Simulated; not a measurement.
# Starting-point dependence of the GW gap of TlBr (Pm-3m)

One-shot GW is not self-consistent; how far does the start matter for TlBr (Pm-3m)?

Main program and level: unnamed code; G0W0 on several functionals, plane waves, PAW.

In doubt: masses and optical values from hybrid runs of this build are listed as unsure (steps 3, 4), which bears on the screening that GW takes from such a start.

## (1) Starting point

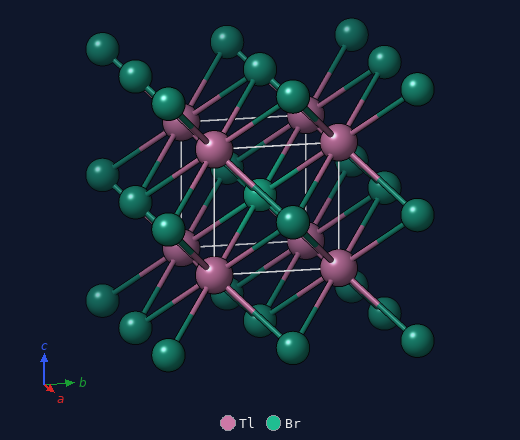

Start, viewed slightly off an axis; thallium pink, bromine teal. Some periodic images of atoms are drawn too.

The cell and positions come from the Crystallography Open Database and are kept as given unless a step says otherwise. Spin-orbit coupling is left out unless a step names it.

## (2) G0W0 on PBE

G0W0 replaces the xc potential by the self-energy, built once from these orbitals. Only a window of levels is corrected, while the sums run over the empty bands that the input names. This step takes PAW set soft_1 files.

This step: G0W0 on PBE, plane waves, PAW; PAW set soft_1.

input.yaml reads:

```yaml
crystal:
  lattice:
    - [3.98, 0.0, 0.0]
    - [0.0, 3.98, 0.0]
    - [0.0, 0.0, 3.98]
  atoms:
    - { symbol: Tl, position: [0.0, 0.0, 0.0] }
    - { symbol: Br, position: [0.5, 0.5, 0.5] }
kpoints:
  mp_grid: { grid: [4, 4, 4] }
hamiltonian:
  xc: pbe
  pseudopotentials: { kind: paw, paw: { folder: soft_1 } }
scf:
  occupations: { method: fixed }
gw:
  n_empty_bands: 188
  ecut_chi: 120
  qp_bands: [v2, c2]
  qp_kpoints: band_edges
  screening: { model: contour_deformation }
```

Started as:

```bash
$ dft run input.yaml --threads 24 --pin off --max-ram 82944MiB --backend cuda --events-out ev --progress --plain --runs-dir out --devices 1 --max-vram 78GiB
```

Numbers of over 12 decimals in the logs are rounded to 6 here.

Log:

```text
GPUs: using 1 of 1 available (devices: 1).
Engine: dft, aarch64-unknown-linux-gnu
Pseudopotentials: kind: paw
Pseudopotential: Tl, paw, valence charge 13, recommended cutoff 420 eV (normal), soft_1/Tl.paw
Pseudopotential: Br, paw, valence charge 7, recommended cutoff 420 eV (normal), soft_1/Br.paw
Functional definition: PBE
  parameter kappa = 0.804
  parameter beta = 0.066725
  exchange = pbe_x(kappa = kappa, mu = beta*pi^2/3)
  correlation = pbe_c(beta = beta)
device memory: the entry about to start is reckoned to put 0.5 GiB on a device that reports 175.4 GiB free (of which the cap on the GPU budget leaves the run 78.0 GiB)
GPU FFT provider: cuFFT
GPU libraries: cuBLAS 13.8.1, cuFFT 12.4.0, cuSOLVER 12.3.2
GPU matrix products: emulated (plane waves: as basis.precision tells), large ones in fixed point in workspaces of 1.00 GiB
Crystal: 2 atoms, lattice volume = 63.045 Å³
Basis set: ecut = 420 eV, 1237 PW (Γ)
Bands: 14, of which v1, the nominal top of the filled ones, is band 10 counted from 1 (9 counted from 0)
Symmetry: 48 space group operations
Space group: Pm-3m (ITA 221), of the structure as read, at distance tolerance 4.0e-5 Å
k-points: 10 of 64
Non-local potential: Tl, projectors of the file, l = 0: 2, l = 1: 2, l = 2: 2, l = 3: 1
Non-local potential: Br, projectors of the file, l = 0: 2, l = 1: 2, l = 2: 2
PAW form: soft (Blöchl's): semilocal exchange-correlation on the pseudo side does not see the compensation charge
PAW one-centre angular grid: Tl, 590 points (default); XC on 64 Gauss nodes
PAW one-centre angular grid: Br, 110 points (default); XC on 64 Gauss nodes
Initial density: superposition of atomic densities (chi_scale 0.1, normalization cell, long waves kept (reshape's long-wave potential 0.00 eV rms))
Initial wavefunctions: pseudopotential atomic-orbital guess
GPU buffer pool allocated for 19683 grid points (all kernels)
GPU transforms: local potential and band sums: pruned to the plane-wave sphere, on 27×27×27
Functional: x = pbe(κ = 0.804, μ = 0.219515), c = pbe(β = 0.066725)
SCF iter   1: F=—  HF=-14231.555894 eV  |F-HF|=—  |Δ(HF+E_count)|=         —  Δρ=2.98e-2  dr2=1.04e0  ethr=3.10e-3  ⟨swp⟩=4.0  Hψ=651  notcnv=0  defer=10
preconditioner: auto → Resta (q_TF=auto, 2.253 Å⁻¹)  ε∞=3.4  [insulator: Δε(μ)=1.374 eV  Ē_g=13.554 eV  n_scr=18 (ndim 8)  ℏωp=20.9 eV  f_vac=0.000  ε∞_Penn≈3.4]
SCF iter   2: F=—  HF=-14231.200720 eV  |F-HF|=—  |Δ(HF+E_count)|=   3.55e-1  Δρ=9.32e-3  dr2=9.52e-2  ethr=3.10e-3  ⟨swp⟩=3.0  Hψ=329  notcnv=0  defer=17
SCF iter   3: F=—  HF=-14231.168763 eV  |F-HF|=—  |Δ(HF+E_count)|=   3.20e-2  Δρ=3.39e-3  dr2=7.16e-3  ethr=4.76e-4  ⟨swp⟩=2.9  Hψ=314  notcnv=0  defer=18
SCF iter   4: F=—  HF=-14231.167881 eV  |F-HF|=—  |Δ(HF+E_count)|=   8.82e-4  Δρ=4.27e-4  dr2=1.41e-4  ethr=3.58e-5  ⟨swp⟩=2.9  Hψ=253  notcnv=0  defer=17
SCF iter   5: F=—  HF=-14231.168003 eV  |F-HF|=—  |Δ(HF+E_count)|=   1.22e-4  Δρ=1.12e-4  dr2=5.16e-6  ethr=7.03e-7  ⟨swp⟩=2.0  Hψ=263  notcnv=0  defer=17
SCF iter   6: F=—  HF=-14231.168011 eV  |F-HF|=—  |Δ(HF+E_count)|=   8.32e-6  Δρ=2.13e-5  dr2=2.71e-7  ethr=2.58e-8  ⟨swp⟩=2.0  Hψ=229  notcnv=0  defer=2
SCF iter   7: F=-14231.168012 eV  HF=-14231.168012 eV  |F-HF|=8.70e-9  |Δ(HF+E_count)|=   5.17e-7  Δρ=3.69e-6  dr2=6.89e-9  ethr=5.00e-10  ⟨swp⟩=5.8  Hψ=643  notcnv=0
SCF 1 converged in 7 iterations: F = -14231.168012 eV  dr2 = 6.89e-9
  greatest PAW one-centre occupation: 0.967 electrons in one spin orbital (limit 2), on the Tl atom at site 0 (counted from 0), in its partial waves of l = 2
device memory: the entry about to start is reckoned to put 0.5 GiB on a device that reports 175.2 GiB free (of which the cap on the GPU budget leaves the run 78.0 GiB)
NSCF: frozen V_eff on 10 k-points, pencils in batches of 32, up to order 56
the band table was solved once the SCF had ended and its energy, with any forces and stress, was formed, with the checks that follow a solve (871 applications of the Hamiltonian). They found nothing against the state; the energy, forces and stress were not computed again (output.eigenvalues in the input reference)
device memory: the entry about to start is reckoned to put 9.6 GiB on a device that reports 175.0 GiB free (of which the cap on the GPU budget leaves the run 78.0 GiB)
NSCF: frozen V_eff on 10 k-points
G₀W₀ screening: q 1/10
[... further progress lines ...]
SCF converged after 7 iterations
Free energy (F): -14231.168012 eV
Harris-Foulkes:  -14231.168012 eV  (|F-HF|=8.70e-9)
Internal energy: -14231.168012 eV  (E = F + TS)
E sigma→0 (E₀):  -14231.168012 eV
Fermi energy:    5.256802 eV
--- Per-component energies (eV) ---
  E_band       = -39.532044
  E_kinetic    = 396.679607
  E_local      = -1134.856847  (includes V_loc(G=0)·N_el)
  E_nonlocal   = 367.485200
  E_hartree    = 403.369326
  E_xc         = -383.876266
  E_vxc        = -232.956517  (∫ρ·V_xc dr)
  E_paw        = -12497.018359  (= ΣΔE_a)
  E_vpaw       = -242.623873  (= ΣTr[D̂ρ^β])
  E_aug_tail   = -0.000044  (compensation charges beyond the density's cutoff)
  E_ewald      = -1382.950630
  E_smearing   = -0.000000  (= −TS)
  E_closure    = 0.000000  (closes the sum)
  Σ components = -14231.168012   (vs F -14231.168012, Δ=0.00e0)
--- Band table (eV; the first three rows and the last of 10) ---
  k-point 0: bands = [... 6 lower, 0.5985, 3.9569, 3.9569, 3.9569, 12.2652, 12.2652, 12.4815, 12.4815]
  k-point 1: bands = [... 6 lower, 0.1454, 4.1931, 4.1931, 4.3374, 9.3343, 11.7400, 11.7400, 12.6412]
  k-point 2: bands = [... 6 lower, -0.2869, 4.4580, 4.4580, 5.2568, 7.1120, 11.0190, 11.0190, 13.2640]
  k-point 9: bands = [... 6 lower, 2.4911, 3.3394, 3.3394, 3.3394, 7.3945, 7.3945, 7.3945, 18.0671]
--- G₀W₀: contour deformation, 6 samples at zero and on the imaginary axis and 1 off it, 64 q-points, 188 empty bands' worth ---
  eigenvalues of the whole cell's RPA ε∞ on this k-mesh (on a slab, of 1 + 4πα/V) = 6.5804, 6.5804, 6.5804; static W/v taken at q = 0 is 0.151967
  bands read: the sum over 198 bands ends inside a degenerate multiplet in 2 slots, whose members it reads at an even weight; the widest, k=1: bands 198 to 199 (counted from 1) at 1/2 each
  gw.qp_kpoints: band_edges: 4 of 10 stored k-points solved, in 1 pass; an edge of the gap read off the rows below is read off those points alone
    valence top: of the k-points left out ik 6 came nearest to being solved in a further pass, in band 10 (counted from 1, as in the quasiparticle table): it holds the edge there only if its correction is more favourable than any solved in that band by at least 0.575 eV; those differ by 0.113 eV
    conduction bottom: of the k-points left out ik 8 came nearest to being solved in a further pass, in band 12 (counted from 1, as in the quasiparticle table): it holds the edge there only if its correction is more favourable than any solved in that band by at least 1.547 eV; those differ by 0.251 eV
    ik  band        ε_KS         Σx   Σc(E_QP)       V_xc       Z   E_QP_lin       E_QP  E_QP is
     2     9      4.4580   -19.7109     2.7400   -16.1094  0.7332     3.5743     3.5964  root
     2    10      5.2568   -18.9958     1.5173   -16.6677  0.7608     4.4307     4.4460  root
     2    11      7.1120    -6.8242    -3.2608   -10.2417  0.8021     7.2691     7.2687  root
     2    12     11.0190    -6.5955    -4.0628   -11.0529  0.7737    11.4174    11.4135  root
     3     9      4.3413   -19.3973     2.7642   -15.7702  0.7314     3.4556     3.4784  root
     3    10      4.8888   -19.1583     1.9709   -16.3492  0.7508     4.0325     4.0506  root
     3    11      8.8762    -6.9018    -3.6445   -10.7996  0.7934     9.1307     9.1296  root
     3    12     10.6990    -8.4421    -4.0436   -12.8337  0.7608    11.0510    11.0470  root
     5     9      2.3279   -17.0061     3.2573   -12.8757  0.6953     1.4165     1.4548  root
     5    10      4.5420   -19.5856     2.7269   -16.0117  0.7327     3.6738     3.6950  root
     5    11     10.1259    -8.6348    -3.9118   -12.8899  0.7618    10.4731    10.4692  root
     5    12     10.1259    -8.6348    -3.9118   -12.8899  0.7618    10.4731    10.4692  root
     9     9      3.3394   -19.0122     3.0674   -15.0207  0.7163     2.3833     2.4153  root
     9    10      3.3394   -19.0122     3.0674   -15.0207  0.7163     2.3833     2.4153  root
     9    11      7.3945    -6.0888    -3.3143    -9.5470  0.8012     7.5389     7.5385  root
     9    12      7.3945    -6.0888    -3.3143    -9.5470  0.8012     7.5389     7.5385  root
```

Elapsed: 3.7 s, on 1 × NVIDIA GB200 (shared by 2 runs) with 24 threads of Arm Neoverse V2, shared host; peak memory 1.2 GiB.

Numbers from this step:

| Property | Result |
| --- | --- |
| bands summed | 198 |
| RPA ε∞ on this mesh (eigenvalues) | 6.580, 6.580, 6.580 |
| plane waves in the screening matrix | 179 |
| q-points in the mesh | 64 |
| G0W0 gap on the mesh | 2.823 eV |
| k of the valence top | 0, 0, -0.5 |
| k of the conduction bottom | 0, 0, -0.5 |
| starting gap on the mesh | 1.855 eV |
| Z at the valence top | 0.7608 |
| Z at the conduction bottom | 0.8021 |
| least direct G0W0 gap on the computed points | 2.823 eV |

The gap on the mesh goes from 1.86 eV to 2.82 eV, a correction of +0.97 eV. Between the two edge states, bare exchange in place of the xc potential would open the gap by 5.75 eV, and correlation takes back 4.78 eV.

## (3) G0W0 on HSE06

The same correction from a different start measures what one shot leaves open.

This step: G0W0 on HSE06, plane waves, PAW; PAW set soft_1.

input.yaml: that of step 2 with these lines changed.

```diff
@@ -11,3 +11,3 @@
 hamiltonian:
-  xc: pbe
+  xc: hse06
   pseudopotentials: { kind: paw, paw: { folder: soft_1 } }
```

Log:

```text
GPUs: using 1 of 1 available (devices: 1).
[...]
davidson cushion auto → on  (no smearing: the cushion is to keep the highest requested band from converging to the state above it; pin scf.eigensolver.cushion to override)
[...]
Crystal: 2 atoms, lattice volume = 63.045 Å³
Basis set: ecut = 420 eV, 1237 PW (Γ)
Bands: 14, of which v1, the nominal top of the filled ones, is band 10 counted from 1 (9 counted from 0)
[... 1 set-up line as in the run before ...]
[...]
k-points: 10 of 64
[...]
SCF iter   1: F=—  HF=-14231.549117 eV  |F-HF|=—  |Δ(HF+E_count)|=         —  Δρ=3.04e-2  dr2=1.09e0  ethr=1.00e-1  ⟨swp⟩=6.7  Hψ=426  notcnv=0
[...]
iter 2 solved again at ethr=3.97e-4 eV; its pass at ethr=5.44e-3 eV (dr2=7.95e-2 eV) is discarded
[...]
SCF iter   4: F=-14231.165268 eV  HF=-14231.165238 eV  |F-HF|=3.01e-5  |Δ(HF+E_count)|=   1.10e-3  Δρ=6.02e-4  dr2=2.24e-4  ethr=2.83e-5  ⟨swp⟩=4.0  Hψ=380  notcnv=0
SCF 1 stopped early in 4 iterations: F = -14231.165268 eV  dr2 = 2.24e-4
[...]
Free energy (F): -14236.432924 eV
Frozen-core exchange: fock
[...]
Internal energy: -14236.432924 eV  (E = F + TS)
E sigma→0 (E₀):  -14236.432924 eV
Fermi energy:    4.763876 eV
[...]
--- Band table (eV; the first three rows and the last of 10) ---
  k-point 0: bands = [... 6 lower, -0.0682, 3.1570, 3.1570, 3.1570, 12.5849, 12.5849]
  k-point 1: bands = [... 6 lower, -0.6915, 3.4061, 3.4061, 3.7193, 9.6460, 12.2288]
  k-point 2: bands = [... 6 lower, -1.2517, 3.6823, 3.6823, 4.7639, 7.3118, 11.4420]
  k-point 9: bands = [... 6 lower, 2.0201, 2.4585, 2.4585, 2.4585, 7.5793, 7.5793]
  guard bands above this table: 2 of the run's 14 bands. The solve was not asked for them (output.publish_guard_bands: true or output.eigenvalues: true publishes all)
[...]
2     9      3.6823   -19.6979     2.4079   -16.8951  0.7675     3.2847     3.2875  root
     2    10      4.7639   -18.8966     1.2340   -17.1323  0.7943     4.2297     4.2335  root
     2    11      7.3118    -6.6295    -3.1690    -9.9385  0.8274     7.4519     7.4517  root
     2    12     11.4420    -6.4047    -3.8091   -10.4497  0.8062    11.6786    11.6780  root
     3     9      3.5637   -19.4115     2.4261   -16.5872  0.7660     3.1627     3.1656  root
     3    10      4.2918   -19.0708     1.6458   -16.9341  0.7853     3.7972     3.8008  root
     3    11      9.1738    -6.6772    -3.4873   -10.3316  0.8202     9.3411     9.3407  root
     3    12     11.1016    -8.0748    -3.8193   -12.1019  0.7919    11.3103    11.3094  root
[...]
9     9      2.4585   -18.9956     2.6682   -15.9011  0.7536     2.0281     2.0322  root
     9    10      2.4585   -18.9956     2.6682   -15.9011  0.7536     2.0281     2.0322  root
     9    11      7.5793    -5.8890    -3.1941    -9.2082  0.8268     7.7046     7.7044  root
     9    12      7.5793    -5.8890    -3.1941    -9.2082  0.8268     7.7046     7.7044  root
```

It took 7.8 s on 1 × NVIDIA GB200 (shared by 2 runs) with 24 threads; peak memory 1.3 GiB.

Numbers from this step:

```yaml
bands_summed: 198
rpa_eps_infinity_on_this_mesh_eigenvalues: 4.983, 4.983, 4.983
plane_waves_in_the_screening_matrix: 179
q_points_in_the_mesh: 64
g0w0_gap_on_the_mesh: 3.218 eV
k_of_the_valence_top: 0, 0, -0.5
k_of_the_conduction_bottom: 0, 0, -0.5
starting_gap_on_the_mesh: 2.548 eV
z_at_the_valence_top: 0.7943
z_at_the_conduction_bottom: 0.8274
least_direct_g0w0_gap_on_the_computed_points: 3.218 eV
```

Against the run with 4×4×4 mesh, 188 empty bands, screening to 120 eV, PAW set soft_1 files on PBE, the gap moves by +0.40 eV, while the start moved by +0.69 eV.

## (4) G0W0 on PBE0

This step: G0W0 on PBE0, plane waves, PAW; PAW set soft_1.

input.yaml: that of step 3 with these lines changed.

```diff
@@ -11,3 +11,3 @@
 hamiltonian:
-  xc: hse06
+  xc: pbe0
   pseudopotentials: { kind: paw, paw: { folder: soft_1 } }
```

Log:

```text
GPUs: using 1 of 1 available (devices: 1).
[...]
Crystal: 2 atoms, lattice volume = 63.045 Å³
Basis set: ecut = 420 eV, 1237 PW (Γ)
Bands: 14, of which v1, the nominal top of the filled ones, is band 10 counted from 1 (9 counted from 0)
[... 1 set-up line as in the run before ...]
[...]
k-points: 10 of 64
[...]
3    11      9.4931    -6.6670    -3.3837   -10.0006  0.8338     9.4429     9.4429  root
     3    12     11.4639    -8.0584    -3.6852   -11.7179  0.8102    11.4383    11.4383  root
[...]
9     9      2.0669   -18.9959     2.5020   -16.2874  0.7739     1.8597     1.8604  root
     9    10      2.0669   -18.9959     2.5020   -16.2874  0.7739     1.8597     1.8604  root
     9    11      7.8897    -5.8737    -3.1041    -8.8823  0.8396     7.7942     7.7941  root
     9    12      7.8897    -5.8737    -3.1041    -8.8823  0.8396     7.7942     7.7941  root
[key lines of the parts left out:]
Free energy (F): -14233.375700 eV
Fermi energy:    4.421199 eV
```

Wall time 7 s (1 × NVIDIA GB200 (shared by 2 runs) with 24 threads); peak memory 1.3 GiB; 20 s of CPU time.

This step gave:

```
bands summed                                 : 198
RPA ε∞ on this mesh (eigenvalues)            : 4.503, 4.503, 4.503
plane waves in the screening matrix          : 179
G0W0 gap on the mesh                         : 3.418 eV
k of the valence top                         : 0, 0, -0.5
k of the conduction bottom                   : 0, 0, -0.5
starting gap on the mesh                     : 3.183 eV
least direct G0W0 gap on the computed points : 3.418 eV
```

Against the run with 4×4×4 mesh, 188 empty bands, screening to 120 eV, PAW set soft_1 files on HSE06, the gap moves by +0.20 eV, while the start moved by +0.63 eV.

## (5) Side by side

All on the 4×4×4 mesh with 188 empty bands and screening to 120 eV. Times are wall times on 1 × NVIDIA GB200 (shared by 2 runs) with 24 threads of Arm Neoverse V2, shared host, good to a factor of about two.

```tsv
start	starting gap (eV)	shift (eV)	G0W0 gap (eV)	RPA ε∞ (harmonic mean)	Z (valence, conduction)	time
PBE	1.86	+0.97	2.82	6.58	0.76, 0.80	3.7 s
HSE06	2.55	+0.67	3.22	4.98	0.79, 0.83	7.8 s
PBE0	3.18	+0.24	3.42	4.50	0.81, 0.84	7 s
```

The parts of the quasiparticle energy at the two band edges (eV; QP = start + Σx + Σc − Vxc):

```tsv
run	edge	start	Σx	Σc	Vxc	Z	QP
PBE	valence top	5.26	-19.00	1.52	-16.67	0.76	4.45
PBE	conduction bottom	7.11	-6.82	-3.26	-10.24	0.80	7.27
HSE06	valence top	4.76	-18.90	1.23	-17.13	0.79	4.23
HSE06	conduction bottom	7.31	-6.63	-3.17	-9.94	0.83	7.45
PBE0	valence top	4.42	-18.89	1.13	-17.46	0.81	4.12
PBE0	conduction bottom	7.60	-6.62	-3.08	-9.64	0.84	7.54
```

For a hybrid start, Vxc holds its share of exact exchange.

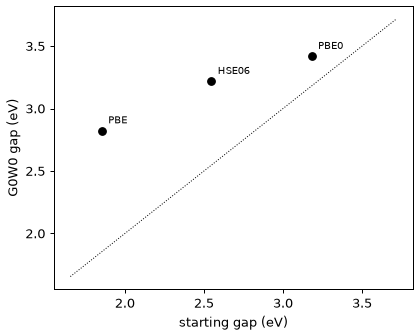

G0W0 gap against starting gap; on the dotted line the correction would vanish.

## (6) Outcome

* G0W0@PBE: 2.82 eV (start 1.86 eV)
* G0W0@HSE06: 3.22 eV (start 2.55 eV)
* G0W0@PBE0: 3.42 eV (start 3.18 eV)
* known limits: not at the basis limit; no spin-orbit coupling; coarse k mesh

In words: The starting gaps span 1.33 eV and the G0W0 gaps 0.60 eV. Between PBE and PBE0, 0.60 eV of the 1.33 eV survives, 45 %. PBE0 screens less than PBE (ε∞ 4.50 against 6.58). Of the 0.60 eV by which its G0W0 gap is higher, the correlation part gives +0.57 eV, and exchange with the one-particle terms, which follow the orbitals, +0.03 eV. The smallest correction, +0.24 eV, is on PBE0, the start nearest to reproducing itself. Bands and cutoff are finite, so the gap is not at the basis limit. The miss can reach some tenths of an eV and take either sign; the mesh is an error of its own. The 4×4×4 mesh is coarse for this cell (its supercell is 16 Å along the shortest edge). The RPA ε∞ on it, from the PBE start, is 6.58; such meshes misread the long-range screening, most where the gap is narrow. The program warns that the mesh is coarse for exact exchange, which bears on the hybrid start's gap. Where an edge is built on 6p states of lead, bismuth or thallium, scalar-relativistic gaps usually stand too wide, by a few tenths to over one eV. The many-body steps are scalar-relativistic: spin-orbit coupling is not in them.

[Paths, hosts, dates, memory and timing lines, banners, echoed tables and standing remarks are left out of the program output.]

[Logs are printed without paths, hosts, clocks, repeated set-up lines and the standing remarks that a program may print on its own settings, such as how far it seeks lower states.]

[Runs of the session that timed out or met a known fault of the program may be left out.]

[Cells called generated may have been cut or substituted from an entry of the Crystallography Open Database or the Materials Project.]

[Hosts, paths, dates, database ids (printed as entryN), source tags and the programs' standing remarks are cut or masked in the printed files.]
